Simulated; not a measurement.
# What ZrCu (Pm-3m) distorts into

Which phase does ZrCu (Pm-3m) fall into along its unstable mode, and how much energy does it gain?

Program: an electronic-structure code. Level of theory: DFT PBEsol, scalar-relativistic, plane waves, PAW; PAW set soft_1. Results are calculated unless marked as measured.

### Step 1. The structure

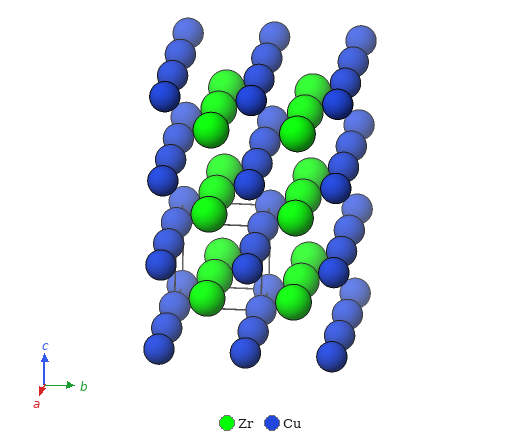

The cell as given, slightly off an axis (zirconium green, copper blue). 3×2×3 cells are drawn. Some periodic images of atoms are drawn too.

### Step 2. Phonons on a q mesh

The cell comes from relaxations at this level that are not shown. Stability and thermal properties need the whole zone. Linear response on a 4×4×4 q mesh gives force constants as far as a supercell of that size would.

Contents of input.yaml:

```yaml
crystal:
  lattice:
    - [3.2250666623, 0.0, 0.0]
    - [0.0, 3.2250666623, 0.0]
    - [0.0, 0.0, 3.2250666623]
  atoms:
    - { symbol: Zr, position: [0.5, 0.5, 0.5] }
    - { symbol: Cu, position: [0.0, 0.0, 0.0] }
kpoints:
  mp_grid: { grid: [16, 16, 16] }
hamiltonian:
  xc: pbesol
  pseudopotentials: { kind: paw, paw: { folder: soft_1 }, xc_functional: pbe }
scf:
  occupations: { method: methfessel_paxton, width: 0.2 }
output:
  eigenvalues: true
phonons:
  method: dfpt
  qmesh: [4, 4, 4]
  temperatures: { t_max: 1000, t_step: 50 }
  qpath:
    path:
      - [[0.0, 0.0, 0.0], [0.0, 0.5, 0.0], [0.5, 0.5, 0.0], [0.0, 0.0, 0.0], [0.5, 0.5, 0.5], [0.0, 0.5, 0.0]]
      - [[0.5, 0.5, 0.5], [0.5, 0.5, 0.0]]
    npoints: 10
```

On the command line:

```
dft run input.yaml --threads 4 --pin off --max-ram 10240MiB --backend cpu --events-out ev --progress --plain --runs-dir out
```

Numbers of over 12 decimals in the logs are rounded to 6 here.

Log:

```text
Engine: dft, aarch64-unknown-linux-gnu
Pseudopotentials: kind: paw
Pseudopotential: Zr, paw, valence charge 12, recommended cutoff 420 eV (normal), soft_1/Zr.paw
Pseudopotential: Cu, paw, valence charge 19, recommended cutoff 420 eV (normal), soft_1/Cu.paw
Functional definition: PBEsol
  exchange = pbesol_x
  correlation = pbesol_c
Crystal: 2 atoms, lattice volume = 33.544 Å³
Basis set: ecut = 420 eV, 691 PW (Γ), exchange–correlation on 48×48×48 points (8 copies of the dense FFT grid, shifted against one another)
Bands: 20, of which v1, the nominal top of the filled ones, is band 16 counted from 1 (15 counted from 0)
Symmetry: 48 space group operations
k-points: 165 of 4096
Non-local potential: Zr, projectors of the file, l = 0: 3, l = 1: 2, l = 2: 2, l = 3: 1
Non-local potential: Cu, projectors of the file, l = 0: 3, l = 1: 2, l = 2: 3, l = 3: 1
PAW form: soft (Blöchl's): semilocal exchange-correlation on the pseudo side does not see the compensation charge
PAW frozen core: Zr, regenerated for the run's functional, and the local potential with it (the file was generated under x = pbe(κ = 0.804, μ = 0.219515), c = pbe(β = 0.066725))
PAW frozen core: Cu, regenerated for the run's functional, and the local potential with it (the file was generated under x = pbe(κ = 0.804, μ = 0.219515), c = pbe(β = 0.066725))
PAW one-centre angular grid: Zr, 590 points (default); XC on 64 Gauss nodes
PAW one-centre angular grid: Cu, 590 points (default); XC on 64 Gauss nodes
Initial density: superposition of atomic densities (chi_scale 0.1, normalization cell, long waves kept (reshape's long-wave potential 0.00 eV rms))
Initial wavefunctions: pseudopotential atomic-orbital guess
Functional: x = pbesol(κ = 0.804, μ = 0.123457), c = pbesol(β = 0.046)
SCF iter   1: F=—  HF=-10729.455052 eV  |F-HF|=—  |Δ(HF+E_count)|=         —  Δρ=9.41e-1  dr2=2.43e2  ethr=3.10e-3  ⟨swp⟩=4.2  Hψ=12242  notcnv=0
preconditioner: auto → none  [metal: Δε(μ)=0.003 eV  Ē_g=4.507 eV  σ=0.200 eV  W_gap=0.01  n_scr=6 (ndim 8)  ℏωp=24.8 eV  f_vac=0.000  D(μ)=7.49/eV (n_scr^D=146)  sad-step TF]
SCF iter   2: F=—  HF=-10721.249547 eV  |F-HF|=—  |Δ(HF+E_count)|=    8.21e0  S|Δr|=    0.00e0  Δρ=4.62e-1  dr2=6.39e1  ethr=3.10e-3  ⟨swp⟩=2.0  Hψ=7920  notcnv=0
SCF iter   3: F=—  HF=-10718.285585 eV  |F-HF|=—  |Δ(HF+E_count)|=    2.96e0  S|Δr|=    0.00e0  Δρ=1.54e-1  dr2=6.86e0  ethr=3.10e-3  ⟨swp⟩=2.1  Hψ=6333  notcnv=0
SCF iter   4: F=—  HF=-10717.855690 eV  |F-HF|=—  |Δ(HF+E_count)|=   4.30e-1  S|Δr|=    0.00e0  Δρ=7.00e-2  dr2=1.60e0  ethr=3.10e-3  ⟨swp⟩=1.9  Hψ=5035  notcnv=0
SCF iter   5: F=—  HF=-10717.665877 eV  |F-HF|=—  |Δ(HF+E_count)|=   1.90e-1  S|Δr|=    0.00e0  Δρ=1.54e-2  dr2=4.29e-2  ethr=3.10e-3  ⟨swp⟩=2.2  Hψ=4909  notcnv=0
SCF iter   6: F=—  HF=-10717.670944 eV  |F-HF|=—  |Δ(HF+E_count)|=   5.07e-3  S|Δr|=    0.00e0  Δρ=1.15e-2  dr2=4.41e-2  ethr=1.38e-4  ⟨swp⟩=1.6  Hψ=5256  notcnv=0
SCF iter   7: F=—  HF=-10717.664928 eV  |F-HF|=—  |Δ(HF+E_count)|=   6.02e-3  S|Δr|=    0.00e0  Δρ=1.97e-3  dr2=1.08e-3  ethr=1.38e-4  ⟨swp⟩=1.4  Hψ=3397  notcnv=0
SCF iter   8: F=—  HF=-10717.664839 eV  |F-HF|=—  |Δ(HF+E_count)|=   8.89e-5  S|Δr|=    0.00e0  Δρ=3.81e-4  dr2=3.65e-5  ethr=3.49e-6  ⟨swp⟩=2.2  Hψ=4267  notcnv=0
SCF iter   9: F=—  HF=-10717.664836 eV  |F-HF|=—  |Δ(HF+E_count)|=   3.36e-6  S|Δr|=    0.00e0  Δρ=9.35e-5  dr2=2.72e-6  ethr=1.18e-7  ⟨swp⟩=1.5  Hψ=3525  notcnv=0
SCF iter  10: F=—  HF=-10717.664836 eV  |F-HF|=—  |Δ(HF+E_count)|=   8.83e-8  S|Δr|=    0.00e0  Δρ=4.76e-5  dr2=6.57e-7  ethr=8.78e-9  ⟨swp⟩=1.5  Hψ=3464  notcnv=0
SCF iter  11: F=—  HF=-10717.664836 eV  |F-HF|=—  |Δ(HF+E_count)|=   8.21e-8  S|Δr|=    0.00e0  Δρ=1.75e-6  dr2=7.48e-10  ethr=2.12e-9  ⟨swp⟩=2.1  Hψ=4222  notcnv=0
SCF iter  12: F=-10717.664836 eV  HF=-10717.664836 eV  |F-HF|=1.82e-12  |Δ(HF+E_count)|=  6.18e-11  S|Δr|=    0.00e0  Δρ=2.02e-7  dr2=3.94e-12  ethr=1.00e-12  ⟨swp⟩=4.2  Hψ=16510  notcnv=0
SCF 1 converged in 12 iterations: F = -10717.664836 eV  dr2 = 3.94e-12
  greatest PAW one-centre occupation: 1.000 electrons in one spin orbital (limit 2), on the Cu atom at site 1 (counted from 0), in its partial waves of l = 0
phonons: the bands overlap, so this run is a metal and interpolates without the dipole-dipole term. If the crystal is really an insulator or semiconductor, its LO-TO splitting is missing
NSCF: frozen V_eff on 165 k-points
NSCF: frozen V_eff on 405 k-points
DFPT response loops at q = (0, 0, 0) (fractional): preconditioner auto → Kerker (q_TF=auto, 2.693 Å⁻¹) (partly filled bands, converged f_vac=0.000); β = 1.00, the filter's whole step (`scf.mixing.beta` (0.50) is not read by the response loops under this deck's `scf.mixing.preconditioner`; to damp them name `kerker` or `kerker_dos`, under which they read `scf.mixing.beta`, and type it under 1.00, their step now; both keys bind the ground state too); Broyden in place of MSR1
NSCF: frozen V_eff on 2592 k-points
DFPT response loops at q = (0, 0, 0.25) (fractional): mixed as the last ones told, above
NSCF: frozen V_eff on 1458 k-points
DFPT response loops at q = (0, 0, -0.5) (fractional): mixed as the last ones told, above
NSCF: frozen V_eff on 4608 k-points
DFPT response loops at q = (0, 0.25, 0.25) (fractional): mixed as the last ones told, above
NSCF: frozen V_eff on 2592 k-points
DFPT response loops at q = (0, 0.25, -0.5) (fractional): mixed as the last ones told, above
NSCF: frozen V_eff on 1458 k-points
DFPT response loops at q = (0, -0.5, -0.5) (fractional): mixed as the last ones told, above
NSCF: frozen V_eff on 4352 k-points
DFPT response loops at q = (0.25, 0.25, 0.25) (fractional): mixed as the last ones told, above
NSCF: frozen V_eff on 4608 k-points
DFPT response loops at q = (0.25, 0.25, -0.5) (fractional): mixed as the last ones told, above
NSCF: frozen V_eff on 2592 k-points
DFPT response loops at q = (0.25, -0.5, -0.5) (fractional): mixed as the last ones told, above
NSCF: frozen V_eff on 810 k-points
DFPT response loops at q = (-0.5, -0.5, -0.5) (fractional): mixed as the last ones told, above
SCF converged after 12 iterations
Stability not checked: this state was not tested for a lower state beside it, because cold or Methfessel-Paxton smearing, or corrected tetrahedra, fill the levels in a way that the test cannot read (fill_not_monotonic; see scf.lower_state_search)
Free energy (F): -10717.664836 eV
Harris-Foulkes:  -10717.664836 eV  (|F-HF|=1.82e-12)
Internal energy: -10717.657739 eV  (E = F + TS)
E sigma→0 (E₀):  -10717.663062 eV
Entropy (-TS):   -0.007097 eV (-3.549 meV/atom)
Fermi energy:    15.437585 eV
--- Per-component energies (eV) ---
  E_band       = -469.980379
  E_kinetic    = 580.709891
  E_local      = -5765.898286  (includes V_loc(G=0)·N_el)
  E_nonlocal   = 964.303185
  E_hartree    = 2428.606819
  E_xc         = -223.151149
  E_vxc        = -272.475721  (∫ρ·V_xc dr)
  E_paw        = -4687.486826  (= ΣΔE_a)
  E_vpaw       = -833.834071  (= ΣTr[D̂ρ^β])
  E_aug_tail   = 0.000920  (compensation charges beyond the density's cutoff)
  E_ewald      = -4015.114217
  E_core_change = 0.371924  (= ΣΔE_core)
  E_smearing   = -0.007097  (= −TS)
  E_closure    = 0.000000  (closes the sum)
  Σ components = -10717.664836   (vs F -10717.664836, Δ=0.00e0)
--- Band table (eV; the first three rows and the last of 165) ---
  k-point 0: bands = [... 12 lower, 12.3496, 12.3496, 15.3528, 15.3528, 19.5600, 19.5600, 19.5600, 22.4322]
  k-point 1: bands = [... 12 lower, 12.3470, 12.3549, 15.3359, 15.3715, 19.3100, 19.3100, 19.5549, 22.1729]
  k-point 2: bands = [... 12 lower, 12.3402, 12.3700, 15.2859, 15.4087, 18.7633, 18.7633, 19.5403, 21.5635]
  k-point 164: bands = [... 12 lower, 12.8185, 12.9126, 12.9126, 12.9126, 18.0806, 21.0036, 21.0036, 22.7431]
--- Phonons (Γ-DFPT): 2 representative perturbations + reference (Σ response iterations 7) ---
  ASR residual: 9.765e-5 → 0.000e0 eV/Å²; symmetrization residual: 3.199e-6 eV/Å²
  ASR residual per site (eV/Å²): 8.71e-5 9.76e-5
  Γ frequencies (cm⁻¹): 0.00 0.00 0.00 159.19 159.19 159.19
--- Phonons (arbitrary-q DFPT): 10 irreducible q on the 4×4×4 mesh ---
  q = [0.0000, 0.0000, 0.0000] (star 1, of the zone-centre solve; hermiticity 1.83e-6, symmetrization 7.44e-13): -0.00 -0.00 0.00 159.19 159.19 159.19
  q = [0.0000, 0.0000, 0.2500] (star 6, 4 solved perturbations in 4032 linear systems a pass and spin channel, the states on 1296 of 4096 k-point pairs; hermiticity 1.47e-6, symmetrization 2.12e-13): 60.52 60.52 92.40 151.67 151.67 157.31
  q = [0.0000, 0.0000, -0.5000] (star 3, 4 solved perturbations in 2268 linear systems a pass and spin channel, the states on 729 of 4096 k-point pairs; hermiticity 4.55e-14, symmetrization 7.72e-13): 93.15 118.67 118.67 123.73 123.73 196.88
  q = [0.0000, 0.2500, 0.2500] (star 12, 4 solved perturbations in 7056 linear systems a pass and spin channel, the states on 2304 of 4096 k-point pairs; hermiticity 1.28e-6, symmetrization 8.62e-14): -23.00 74.77 106.67 140.54 154.96 176.79
  q = [0.0000, 0.2500, -0.5000] (star 12, 6 solved perturbations on 1296 of 4096 k-point pairs; hermiticity 1.02e-7, symmetrization 8.90e-14): -51.76 84.45 105.65 122.05 176.26 203.02
  q = [0.0000, -0.5000, -0.5000] (star 3, 4 solved perturbations in 2268 linear systems a pass and spin channel, the states on 729 of 4096 k-point pairs; hermiticity 3.39e-7, symmetrization 3.43e-14): -60.19 -60.19 99.08 113.86 197.71 197.71
  q = [0.2500, 0.2500, 0.2500] (star 8, 2 solved perturbations on 2176 of 4096 k-point pairs; hermiticity 4.90e-7, symmetrization 3.44e-13): 65.94 69.69 69.69 169.55 169.55 169.71
  q = [0.2500, 0.2500, -0.5000] (star 12, 4 solved perturbations in 7056 linear systems a pass and spin channel, the states on 2304 of 4096 k-point pairs; hermiticity 2.06e-7, symmetrization 8.98e-14): -50.82 88.29 116.71 154.37 173.35 201.09
  q = [0.2500, -0.5000, -0.5000] (star 6, 4 solved perturbations in 4032 linear systems a pass and spin channel, the states on 1296 of 4096 k-point pairs; hermiticity 2.12e-7, symmetrization 2.44e-13): 57.29 57.29 117.67 142.33 201.65 201.65
  q = [-0.5000, -0.5000, -0.5000] (star 1, 2 solved perturbations on 405 of 4096 k-point pairs; hermiticity 5.03e-14, symmetrization 1.15e-12): 102.44 102.44 102.44 202.92 202.92 202.92
  sum rule: each row above includes the acoustic sum rule's correction from the zone centre's row sums; it moved no ω² by more than (0.65 cm⁻¹)²
  mesh force constants: q→R imaginary residual 2.21e-18; ASR residual 9.765e-5 → 0.000e0 eV/Å²; symmetrization residual 3.109e-15 eV/Å²
  interpolated dispersion: 62 rows × 6 modes
  density of states and harmonic sums: on the 20×20×20 q-mesh, interpolated from the force constants of a 4×4×4 supercell (no non-analytic term)
  largest difference from the sums on the solved wave vectors: F 6.00e-2 eV, S 7.10e-5 and C_V 1.39e-5 eV/K
  zero-point energy: 0.043169 eV/cell   skipped modes (ω ≤ 0): 159, of them read as no rigid motion or as one in doubt: 156 (5.753e-1 modes/cell left out, lowest -61.82 cm⁻¹)   left out of the sums: 9.59e-2 of the cell's modes: C_V's classical limit lies that fraction below 3 k_B per atom; for a crystal, a wire or a layer, F and S can be off by more, and a phonons.interpolated_qmesh denser along its periods is the remedy for the sampling
```

The job ended after 11 min (4 threads of Arm Neoverse V1, shared host; peak memory 3.8 GiB).

Reading the cycles: dr2 is the Hartree energy of the density residual (eV), the measure of convergence; HF is the Harris–Foulkes estimate of the energy, which meets the free energy F at convergence.

Numbers from this step:

```
volume per atom                                         : 16.77 Å³
gap on the k-mesh                                       : 0 eV
sum-rule residual before enforcement                    : 9.76e-5 eV/Å²
lowest frequency on the path                            : -61.82 cm⁻¹
point group                                             : m-3m
highest frequency on the path or at a solved wavevector : 203.0 cm⁻¹
highest optical mode at the zone centre (no LO-TO term) : 159.2 cm⁻¹
lowest optical zone-centre mode                         : 159.2 cm⁻¹
lowest mode on the q mesh (acoustic modes at Γ apart)   : -60.19 cm⁻¹
```

Frequencies (cm⁻¹) solved at each irreducible wavevector; negative means imaginary. Frequencies by wavevector, by row:

| q in reciprocal lattice units | star | mode 1 | mode 2 | mode 3 | mode 4 | mode 5 | mode 6 |
| --- | --- | --- | --- | --- | --- | --- | --- |
| 0 0 0 | 1 | 0 | 0 | 0 | 159.2 | 159.2 | 159.2 |
| 0 0 0.25 | 6 | 60.5 | 60.5 | 92.4 | 151.7 | 151.7 | 157.3 |
| 0 0 -0.5 | 3 | 93.2 | 118.7 | 118.7 | 123.7 | 123.7 | 196.9 |
| 0 0.25 0.25 | 12 | -23 | 74.8 | 106.7 | 140.5 | 155 | 176.8 |
| 0 0.25 -0.5 | 12 | -51.8 | 84.5 | 105.7 | 122 | 176.3 | 203 |
| 0 -0.5 -0.5 | 3 | -60.2 | -60.2 | 99.1 | 113.9 | 197.7 | 197.7 |
| 0.25 0.25 0.25 | 8 | 65.9 | 69.7 | 69.7 | 169.6 | 169.6 | 169.7 |
| 0.25 0.25 -0.5 | 12 | -50.8 | 88.3 | 116.7 | 154.4 | 173.3 | 201.1 |
| 0.25 -0.5 -0.5 | 6 | 57.3 | 57.3 | 117.7 | 142.3 | 201.7 | 201.7 |
| -0.5 -0.5 -0.5 | 1 | 102.4 | 102.4 | 102.4 | 202.9 | 202.9 | 202.9 |

Interpolated from a 4×4×4 q mesh. Phonon branches along the path, in cm⁻¹:

| point | branch 1 | branch 2 | branch 3 | branch 4 | branch 5 | branch 6 |
| --- | --- | --- | --- | --- | --- | --- |
| Γ | 0 | 0 | 0 | 159 | 159 | 159 |
| X | 93 | 119 | 119 | 124 | 124 | 197 |
| M | -60 | -60 | 99 | 114 | 198 | 198 |
| Γ | 0 | 0 | 0 | 159 | 159 | 159 |
| R | 102 | 102 | 102 | 203 | 203 | 203 |
| X | 93 | 119 | 119 | 124 | 124 | 197 |
| jump to R | 102 | 102 | 102 | 203 | 203 | 203 |
| M | -60 | -60 | 99 | 114 | 198 | 198 |

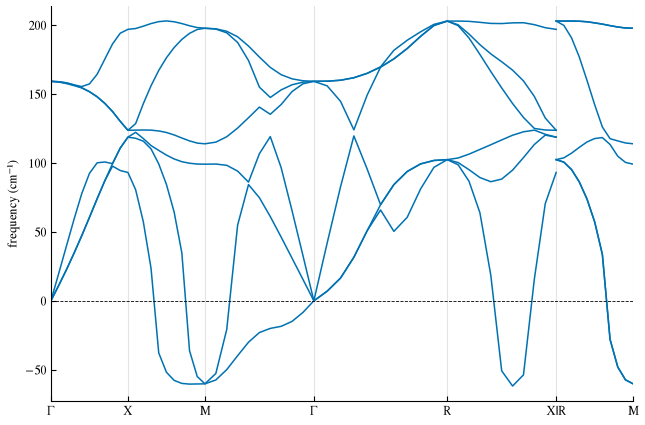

Phonon branches along the path.

Symmetry leaves 10 wavevectors to solve. The lowest mode among them, the acoustic zeros apart, lies at q = (0, -0.5, -0.5) and is imaginary, 60.2i cm⁻¹, so the energy falls along it.

### Step 3. The mode frozen in, largest atomic shift 0 Å

The mode followed lies at q = (0, -0.5, -0.5) with frequency 60.2i cm⁻¹ and is 2-fold degenerate, the softest among the wavevectors solved. At small amplitude the distorted cell has space group no. 51 by a symmetry search on the positions. The undistorted cell that holds it gives the zero of energy on the same k mesh.

System of this step: ZrCu. The structure is cubic, space group Pm-3m (No. 221). Conventional cell: a = 3.225 Å, b = 3.225 Å, c = 3.225 Å, α = 90.00°, β = 90.00°, γ = 90.00°. Nearest to Zr lie 8 Cu at 2.79 Å. Nearest to Cu lie 8 Zr at 2.79 Å. Farther neighbours are not listed.

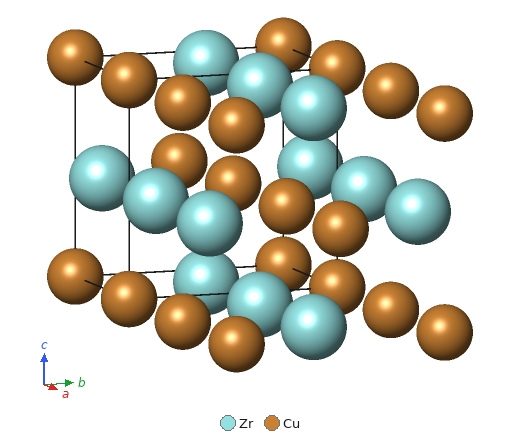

The cell of this step (zirconium light teal, copper orange). 3×1×1 cells are drawn. Some periodic images of atoms are drawn too.

input.yaml, the sections that differ from step 2:

```yaml
crystal:
  lattice:
    - [-3.2250666623, 0.0, 0.0]
    - [0.0, -3.2250666623, -3.2250666623]
    - [0.0, -3.2250666623, 3.2250666623]
  atoms:
    - { symbol: Zr, position: [0.5, 0.0, 0.5] }
    - { symbol: Zr, position: [0.5, 0.5, 0.0] }
    - { symbol: Cu, position: [0.0, 0.5, 0.5] }
    - { symbol: Cu, position: [0.0, 0.0, 0.0] }
kpoints:
  mp_grid: { grid: [14, 10, 10] }
output:
  forces: true
  stress: true
  eigenvalues: true
# hamiltonian, scf: as in step 2
# phonons: removed
```

Log:

```text
[...]
Crystal: 4 atoms, lattice volume = 67.088 Å³
Basis set: ecut = 420 eV, 1347 PW (Γ), exchange–correlation on 48×64×64 points (8 copies of the dense FFT grid, shifted against one another)
Bands: 38, of which v1, the nominal top of the filled ones, is band 31 counted from 1 (30 counted from 0)
Symmetry: 32 space group operations
[...]
k-points: 168 of 1400
[...]
k-point 0: bands = [... 27 lower, 13.3298, 15.3530, 15.3531, 15.9550, 16.0895, 16.0895, 18.3246, 18.3246, ... 3 higher]
  k-point 1: bands = [... 27 lower, 13.2823, 15.3437, 15.3669, 15.4557, 16.0758, 16.4217, 18.2419, 18.3456, ... 3 higher]
  k-point 2: bands = [... 27 lower, 13.1062, 14.9337, 15.3208, 15.4093, 16.0302, 16.5568, 18.0346, 18.4086, ... 3 higher]
  k-point 167: bands = [... 27 lower, 13.3301, 15.9538, 15.9538, 16.0872, 16.0872, 16.0900, 16.0900, 18.3238, ... 3 higher]
[key lines of the parts left out:]
SCF converged after 11 iterations
Free energy (F): -21435.331923 eV
Fermi energy:    15.437514 eV
P = ⅓ Tr σ = -0.0209 GPa (-0.209 kbar)
```

Wall time 6.9 s (4 threads); peak memory 0.64 GiB; 26 s of CPU time.

Numbers from this step:

- pressure: -0.02090 GPa
- energy from the undistorted cell: 0 meV/atom

The run ends at a pressure of -0.02 GPa.

### Step 4. The mode frozen in, largest atomic shift 0.22 Å

The atoms are moved along the unstable eigenvector, the largest shift by 0.22 Å, with the cell fixed.

input.yaml, the sections that differ from step 3:

```yaml
crystal:
  lattice:
    - [-3.2250666623, 0.0, 0.0]
    - [0.0, -3.2250666623, -3.2250666623]
    - [0.0, -3.2250666623, 3.2250666623]
  atoms:
    - { symbol: Zr, position: [0.5, 0.0174141304, 0.5] }
    - { symbol: Zr, position: [0.5, 0.4825858696, 0.0] }
    - { symbol: Cu, position: [0.0, 0.5482357446, 0.5] }
    - { symbol: Cu, position: [0.0, -0.0482357446, 0.0] }
# kpoints, hamiltonian, scf, output: as in step 3
```

Log:

```text
[...]
Crystal: 4 atoms, lattice volume = 67.088 Å³
Basis set: ecut = 420 eV, 1347 PW (Γ), exchange–correlation on 48×64×64 points (8 copies of the dense FFT grid, shifted against one another)
Bands: 38, of which v1, the nominal top of the filled ones, is band 31 counted from 1 (30 counted from 0)
Symmetry: 8 space group operations
[...]
k-points: 288 of 1400
[...]
k-point 0: bands = [... 27 lower, 13.2945, 15.1501, 15.3060, 15.8880, 16.1090, 16.1467, 18.2473, 18.2588, ... 3 higher]
  k-point 1: bands = [... 27 lower, 13.2616, 15.0707, 15.3028, 15.5511, 16.1043, 16.4170, 18.1745, 18.2822, ... 3 higher]
  k-point 2: bands = [... 27 lower, 13.1244, 14.7247, 15.2924, 15.4457, 16.0848, 16.5513, 17.9943, 18.3500, ... 3 higher]
  k-point 287: bands = [... 27 lower, 13.2522, 15.6408, 15.6408, 16.0161, 16.0161, 16.3604, 16.3604, 18.2598, ... 3 higher]
[key lines of the parts left out:]
SCF converged after 11 iterations
Free energy (F): -21435.350466 eV
Fermi energy:    15.417691 eV
P = ⅓ Tr σ = -0.1229 GPa (-1.229 kbar)
```

Wall time 13 s (4 threads); peak memory 0.8 GiB.

Numbers from this step:

- pressure: -0.1229 GPa
- energy from the undistorted cell: -5.108 meV/atom

The energy, extrapolated to zero smearing, is -5.11 meV/atom against the undistorted cell.

The run ends at a pressure of -0.12 GPa, with forces up to 0.060 eV/Å.

### Step 5. Energy along the mode, all amplitudes (two of the runs are shown above)

An imaginary frequency means negative curvature, so the energy should fall and then rise again as anharmonic terms take over.

Numbers from this step:

```
depth at the lowest point sampled  : 5.108 meV/atom
largest atomic shift at that point : 0.22 Å
```

Energy from the parent against largest atomic shift:

| largest atomic shift (Å) | energy from the parent (meV/atom) |
| --- | --- |
| 0.000 | 0 |
| 0.040 | -0.417 |
| 0.080 | -1.56 |
| 0.140 | -3.88 |
| 0.220 | -5.11 |
| 0.320 | 4.46 |

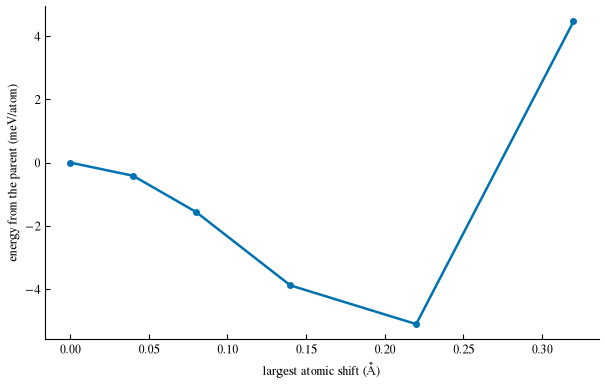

Energy from the parent against largest atomic shift.

Displacement at unit largest shift by atom:

| atom | x (Å) | y (Å) | z (Å) | size |
| --- | --- | --- | --- | --- |
| Zr1 | 0.000 | -0.255 | -0.255 | 0.361 |
| Zr2 | 0.000 | 0.255 | 0.255 | 0.361 |
| Cu3 | 0.000 | -0.707 | -0.707 | 1.000 |
| Cu4 | 0.000 | 0.707 | 0.707 | 1.000 |

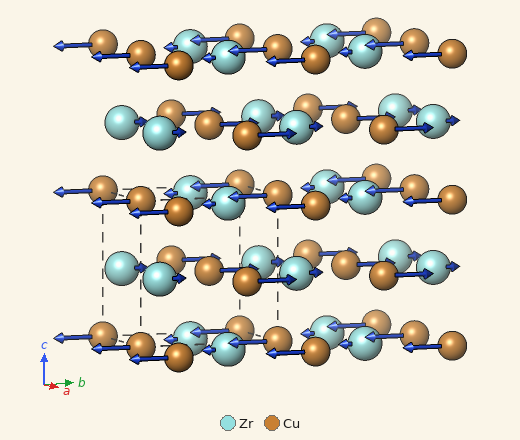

Displacement at unit largest shift as arrows, the longest 1.000 Å. 2×2×2 cells are drawn. Some periodic images of atoms are drawn too.

The lowest of the steps tried is at 0.22 Å, 5.11 meV/atom below the parent; the bottom of the well need not coincide with a step.

(Part 1 of 2 ends here.)

[Logs are printed without paths, hosts, clocks, repeated set-up lines and the standing remarks that a program may print on its own settings, such as how far it seeks lower states.]

[Hosts, paths, dates, database ids (printed as entryN), source tags and the programs' standing remarks are cut or masked in the printed files.]
